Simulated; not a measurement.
SrYMg6: single-point calculation

The run: single-point calculation of SrYMg6 (Amm2, 8 atoms in the cell). Method and program: DFT PBEsol, scalar-relativistic, plane waves, PAW, no spin polarisation.

The structure derives from a Materials Project entry. Figures and captions count atoms from 1; the log counts them from 0 in places.

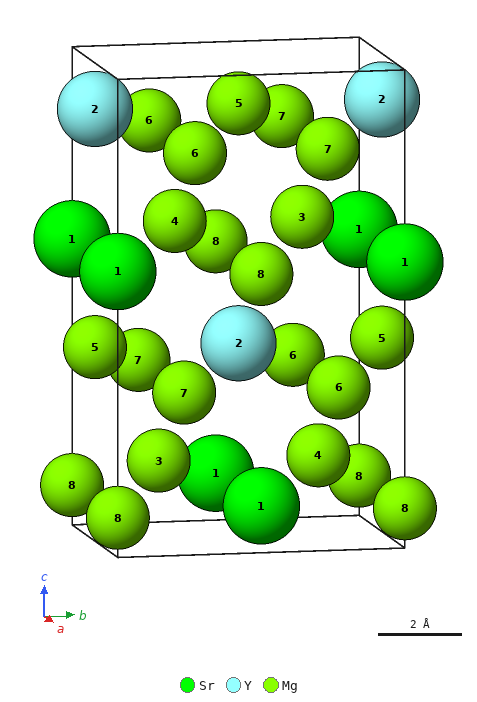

Figure 1. The structure (spheres-only view of the cell 2 times as large as that of the calculation, set on its symmetry axes, seen slightly off an axis; atoms are numbered from 1 in the order of the input).

**Input**
```yaml
crystal:
  lattice:
    - [5.260137, 0.0, 0.0]
    - [0.0, 3.5463535, 5.843933]
    - [0.0, -3.5463535, 5.843933]
  atoms:
    - { symbol: Sr, position: [0.0, 0.598122, 0.598122] }
    - { symbol: "Y", position: [0.5, 0.903933, 0.903933] }
    - { symbol: Mg, position: [0.5, 0.386197, 0.942115] }
    - { symbol: Mg, position: [0.5, 0.942115, 0.386197] }
    - { symbol: Mg, position: [0.5, 0.405816, 0.405816] }
    - { symbol: Mg, position: [0.0, 0.109247, 0.571485] }
    - { symbol: Mg, position: [0.0, 0.571485, 0.109247] }
    - { symbol: Mg, position: [0.0, 0.083084, 0.083084] }
basis:
  ecutwfc: 500
  fft_grid_basis: typed
kpoints:
  mp_grid: { grid: [6, 6, 6] }
hamiltonian:
  xc: pbesol
  pseudopotentials: { kind: paw }
scf:
  occupations: { method: gaussian, width: 0.05 }
output:
  forces: true
  stress: true
  eigenvalues: true
  bader: true
  write_density: true
  volumetric_format: npy
  elf: true
```

Launched with:
```bash
dft run input.yaml --threads 2 --pin off --max-ram 4096MiB --backend cpu --events-out ev --progress --plain --runs-dir out
```

**What the program printed**
```
Engine: dft, aarch64-unknown-linux-gnu
Pseudopotentials: kind: paw
Pseudopotential: Sr, paw, valence charge 10, recommended cutoff 420 eV (normal), Sr.paw
Pseudopotential: Y, paw, valence charge 11, recommended cutoff 420 eV (normal), Y.paw
Pseudopotential: Mg, paw, valence charge 10, recommended cutoff 420 eV (normal), Mg.paw
Functional definition: PBEsol
  exchange = pbesol_x
  correlation = pbesol_c
Crystal: 8 atoms, lattice volume = 218.029 Å³
Basis set: ecut = 500 eV, 5559 PW (Γ), exchange–correlation on 80×100×100 points (8 copies of the dense FFT grid, shifted against one another)
Bands: 49, of which v1, the nominal top of the filled ones, is band 41 counted from 1 (40 counted from 0)
Symmetry: 4 space group operations
Space group: Amm2 (ITA 38), of the structure as read, at distance tolerance 6.0e-5 Å
k-points: 52 of 216 (time reversal used)
Non-local potential: Sr, projectors of the file, l = 0: 3, l = 1: 2, l = 2: 2
Non-local potential: Y, projectors of the file, l = 0: 3, l = 1: 2, l = 2: 2, l = 3: 1
Non-local potential: Mg, projectors of the file, l = 0: 3, l = 1: 2, l = 2: 1
PAW form: soft (Blöchl's): semilocal exchange-correlation on the pseudo side does not see the compensation charge
PAW frozen core: Sr, regenerated for the run's functional, and the local potential with it (the file was generated under x = pbe(κ = 0.804, μ = 0.2195149727645171), c = pbe(β = 0.06672455060314922))
PAW frozen core: Y, regenerated for the run's functional, and the local potential with it (the file was generated under x = pbe(κ = 0.804, μ = 0.2195149727645171), c = pbe(β = 0.06672455060314922))
PAW frozen core: Mg, regenerated for the run's functional, and the local potential with it (the file was generated under x = pbe(κ = 0.804, μ = 0.2195149727645171), c = pbe(β = 0.06672455060314922))
PAW one-centre angular grid: Sr, 110 points (default); XC on 64 Gauss nodes
PAW one-centre angular grid: Y, 590 points (default); XC on 64 Gauss nodes
PAW one-centre angular grid: Mg, 110 points (default); XC on 64 Gauss nodes
Initial density: superposition of atomic densities (neutral atoms: chi_scale 0, normalization atom), corrected by the library's trained network
Initial wavefunctions: pseudopotential atomic-orbital guess
Functional: x = pbesol(κ = 0.804, μ = 0.12345679012345678), c = pbesol(β = 0.046)
SCF iter   1: F=—  HF=-18759.870985 eV  |F-HF|=—  |Δ(HF+E_count)|=         —  Δρ=2.23e-3  dr2=9.44e-3  ethr=1.77e-3  ⟨swp⟩=9.1  Hψ=11378  notcnv=0
preconditioner: auto → Kerker (q_TF=auto, 2.313 Å⁻¹)  [metal: Δε(μ)=0.021 eV  Ē_g=3.735 eV  σ=0.050 eV  W_gap=0.23  n_scr=44 (ndim 8)  ℏωp=10.4 eV  f_vac=0.000  D(μ)=5.13/eV (n_scr^D=26)]
SCF iter   2: F=—  HF=-18759.869152 eV  |F-HF|=—  |Δ(HF+E_count)|=   1.83e-3  Δρ=1.16e-3  dr2=5.08e-3  ethr=1.17e-5  ⟨swp⟩=3.0  Hψ=5660  notcnv=0  defer=5
SCF iter   3: F=—  HF=-18759.868095 eV  |F-HF|=—  |Δ(HF+E_count)|=   1.06e-3  Δρ=3.75e-4  dr2=8.23e-4  ethr=6.28e-6  ⟨swp⟩=2.0  Hψ=2771  notcnv=0  defer=5
SCF iter   4: F=—  HF=-18759.867950 eV  |F-HF|=—  |Δ(HF+E_count)|=   1.45e-4  Δρ=1.31e-4  dr2=9.93e-5  ethr=1.02e-6  ⟨swp⟩=2.0  Hψ=2724  notcnv=0  defer=5
SCF iter   5: F=—  HF=-18759.867779 eV  |F-HF|=—  |Δ(HF+E_count)|=   1.70e-4  Δρ=2.74e-5  dr2=1.95e-6  ethr=1.23e-7  ⟨swp⟩=2.0  Hψ=2856  notcnv=0  defer=5
SCF iter   6: F=—  HF=-18759.867779 eV  |F-HF|=—  |Δ(HF+E_count)|=   1.79e-7  Δρ=6.03e-6  dr2=1.43e-7  ethr=2.41e-9  ⟨swp⟩=2.0  Hψ=3353  notcnv=0  defer=5
SCF iter   7: F=-18759.867779 eV  HF=-18759.867779 eV  |F-HF|=7.17e-9  |Δ(HF+E_count)|=   2.69e-8  Δρ=1.47e-6  dr2=8.28e-9  ethr=1.23e-10  ⟨swp⟩=10.7  Hψ=10999  notcnv=0
SCF 1 converged in 7 iterations: F = -18759.867779 eV  dr2 = 8.28e-9
  greatest PAW one-centre occupation: 1.000 electrons in one spin orbital (limit 2), on the Mg atom at site 6 (counted from 0), in its partial waves of l = 0
SCF converged after 7 iterations
Free energy (F): -18759.867779 eV
Harris-Foulkes:  -18759.867779 eV  (|F-HF|=7.17e-9)
Internal energy: -18759.861150 eV  (E = F + TS)
E sigma→0 (E₀):  -18759.864465 eV
Entropy (-TS):   -0.006629 eV (-0.829 meV/atom)
Fermi energy:    6.007755 eV
--- Per-component energies (eV) ---
  E_band       = -2378.542596
  E_kinetic    = 996.112581
  E_local      = -11279.017547  (includes V_loc(G=0)·N_el)
  E_nonlocal   = 833.704809
  E_hartree    = 3952.152917
  E_xc         = -509.581005
  E_vxc        = -575.111369  (∫ρ·V_xc dr)
  E_paw        = -7106.016341  (= ΣΔE_a)
  E_vpaw       = -258.536615  (= ΣTr[D̂ρ^β])
  E_aug_tail   = -0.000005  (compensation charges beyond the density's cutoff)
  E_ewald      = -5647.852853
  E_core_change = 0.636294  (= ΣΔE_core)
  E_smearing   = -0.006629  (= −TS)
  E_closure    = -0.000000  (closes the sum)
  Σ components = -18759.867779   (vs F -18759.867779, Δ=0.00e0)
--- Forces (eV/Å), atoms counted from 1 ---
  atom   1  Sr     0.00000000     0.00000000     0.03043107
  atom   2  Y      0.00000000     0.00000000     0.01744325
  atom   3  Mg     0.00000000    -0.00439783     0.01658413
  atom   4  Mg    -0.00000000     0.00439783     0.01658413
  atom   5  Mg     0.00000000     0.00000000     0.05792300
  atom   6  Mg     0.00000000    -0.04672568    -0.03776020
  atom   7  Mg     0.00000000     0.04672568    -0.03776020
  atom   8  Mg     0.00000000     0.00000000    -0.06344517
  max |Σ_I F_I| component: 5.23e-9 eV/Å
--- Stress (GPa, compression-positive) ---
       -0.920936       0.000000       0.000000
        0.000000      -0.831787       0.000000
        0.000000       0.000000      -1.081804
  P = ⅓ Tr σ = -0.9448 GPa (-9.448 kbar)
--- Band table (eV; the first three rows and the last of 52) ---
  k-point 0: bands = ["-69.4478", "-69.4229", "-69.4020", "-69.4016", "-69.4001", "-69.3995", "-36.9406", "-36.4098", "-36.3951", "-36.3718", "-36.3717", "-36.3672", "-36.3614", "-36.3603", "-36.3546", "-36.3544", "-36.3522", "-36.3519", "-36.3467", "-36.3460", "-36.3413", "-36.3339", "-36.3336", "-36.3180", "-36.3143", "-29.3859", "-16.9818", "-16.9285", "-16.9122", "-11.4954", "-11.4811", "-11.4745", "0.0982", "3.5893", "3.6338", "3.9391", "4.3510", "4.4400", "4.9828", "5.4258", "6.1613", "6.6001", "6.6677", "7.4013", "7.5482", "7.6746", "7.9701", "8.0339", "8.9948"]
  k-point 1: bands = ["-69.4478", "-69.4229", "-69.4020", "-69.4017", "-69.4001", "-69.3996", "-36.9407", "-36.4098", "-36.3951", "-36.3718", "-36.3716", "-36.3671", "-36.3613", "-36.3603", "-36.3546", "-36.3544", "-36.3522", "-36.3520", "-36.3467", "-36.3460", "-36.3415", "-36.3339", "-36.3335", "-36.3180", "-36.3143", "-29.3859", "-16.9818", "-16.9286", "-16.9122", "-11.4958", "-11.4811", "-11.4748", "0.2204", "2.8825", "3.5382", "3.7994", "4.6357", "5.0484", "5.1216", "5.3975", "6.4851", "6.5366", "6.5576", "7.3992", "7.5863", "7.6399", "7.8104", "7.9868", "9.1439"]
  k-point 2: bands = ["-69.4478", "-69.4229", "-69.4020", "-69.4017", "-69.4001", "-69.3996", "-36.9407", "-36.4097", "-36.3951", "-36.3717", "-36.3713", "-36.3670", "-36.3611", "-36.3603", "-36.3548", "-36.3544", "-36.3522", "-36.3522", "-36.3466", "-36.3460", "-36.3418", "-36.3340", "-36.3335", "-36.3179", "-36.3144", "-29.3858", "-16.9818", "-16.9288", "-16.9124", "-11.4965", "-11.4811", "-11.4754", "0.5704", "2.0252", "3.4029", "3.4979", "5.1006", "5.3353", "5.5038", "5.9661", "6.2795", "6.5236", "6.7049", "6.8929", "7.3008", "7.9346", "8.1308", "8.4552", "9.0039"]
  k-point 51: bands = ["-69.4478", "-69.4229", "-69.4020", "-69.4016", "-69.4002", "-69.3996", "-36.9409", "-36.4095", "-36.3950", "-36.3724", "-36.3713", "-36.3673", "-36.3628", "-36.3557", "-36.3544", "-36.3542", "-36.3529", "-36.3511", "-36.3492", "-36.3469", "-36.3414", "-36.3348", "-36.3336", "-36.3170", "-36.3143", "-29.3855", "-16.9872", "-16.9282", "-16.9122", "-11.4987", "-11.4942", "-11.4750", "2.2529", "2.4026", "2.8025", "2.8603", "4.1452", "4.1620", "4.7273", "4.8254", "6.3329", "6.7458", "7.3747", "7.5321", "7.9381", "8.2497", "8.3179", "8.4059", "8.8967"]
--- Bader charges: 8 sites ---
  site symbol  charge [e]  shift [e]
     0     Sr      0.9732     0.0000
     1      Y      0.7611     0.0000
     2     Mg     -0.3245     0.0000
     3     Mg     -0.3244     0.0000
     4     Mg     -0.1808     0.0000
     5     Mg     -0.3308     0.0000
     6     Mg     -0.3308     0.0000
     7     Mg     -0.2429     0.0000
  estimated error of the sums over rays = 8.7e-4 e
```

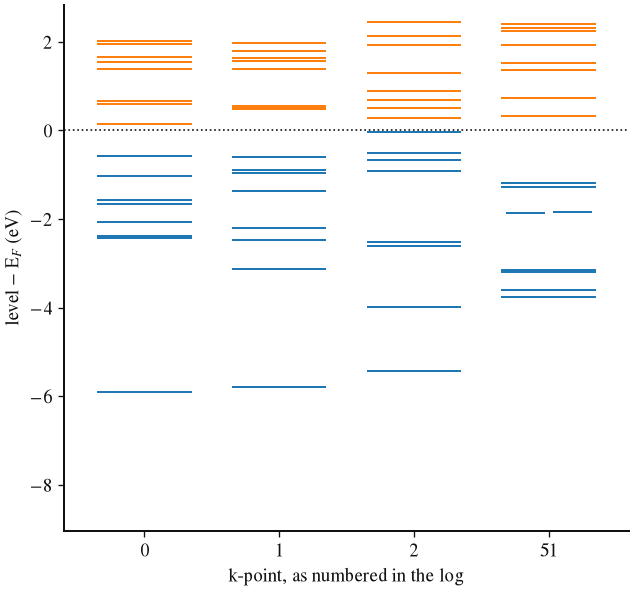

Figure 2. Kohn–Sham levels near the Fermi level (dotted) at the few k-points that the log prints; levels within 0.02 eV of each other stand side by side. The system is metallic on the full mesh.

**Summary**

```tsv
quantity	value
outcome	converged
space group (tolerance 0.01 Å)	Amm2 (38)
electrons treated	81
free energy	−18759.8678 eV
Fermi energy	6.008 eV
gap on the k-point mesh	none (metallic)
pressure	−0.94 GPa
largest force (length of the vector)	0.063 eV/Å
hardware	2 threads of Arm Neoverse N1, 98 GiB of memory available, shared host
wall time	91 s (CPU time 3 min)
peak memory	0.78 GiB
```
